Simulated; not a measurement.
# CaHBr bilayer: projected density of states

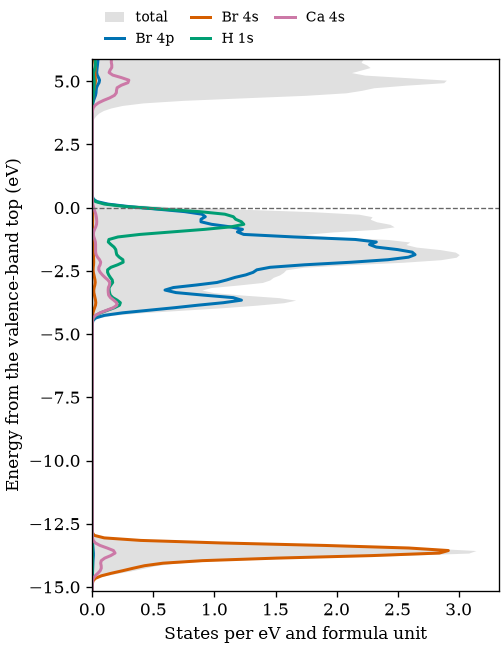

CaHBr bilayer; a = 3.717 Å in the plane. Calculated with the LDA functional (a plane-wave cutoff of 420 eV and 8 × 8 × 1 k-points). The curves are smoothed (Gaussian, σ = 0.11 eV). Zero is the top of the valence band. Much of the empty weight without a curve is what the projection leaves unassigned; part of that should be Ca 3d, which it lacks.

The uppermost 1 eV of the filled states is a mix of H 1s (47 %) and Br 4p (44 %). The gap is 3.7 eV wide. The highest peak of filled states in the plot, at about −13.6 eV, is nearly all Br 4s (93 %).

LDA as a rule gives too small a gap.

Run time: 13 s on 4 threads of Intel Xeon at 2.60GHz (Ice Lake), shared host (SCF, states at listed k-points, fields at the nuclei and DOS, LDA, CaHBr, 12 atoms, k-mesh 8×8×1, cutoff 420 eV).
